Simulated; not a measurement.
# Relaxation around a Rb vacancy in RbAsF₆

A Rb vacancy in RbAsF₆, a crystal with space group R3̄: charge state −1, in a supercell of 63 atoms. The atoms were relaxed with PBEsol.

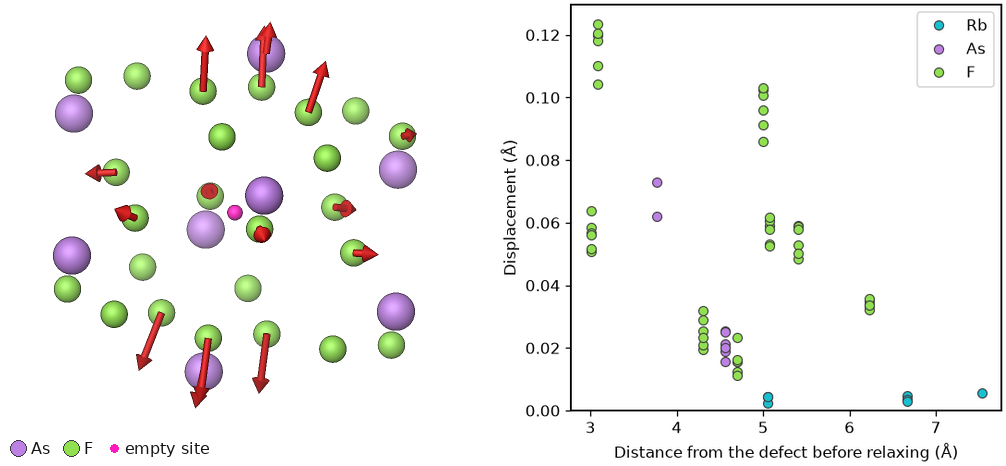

Left: the surroundings of the defect before relaxing, with arrows 12 times as long as the displacements. Right: how far each atom moves.

The nearest neighbours of the empty site are twelve F. Their distance from it grows from 3.05 to 3.13 Å on average. The largest displacement is 0.12 Å; beyond 5.1 Å, half the shortest distance between a defect and its periodic image, no atom moves by more than 0.07 Å.

The run (relaxation of atoms, PBEsol, Rb7As8F48, 63 atoms, charge -1, k-mesh 1×1×1, cutoff 420 eV) took 35 s on 4 threads of Arm Neoverse V2, shared host.
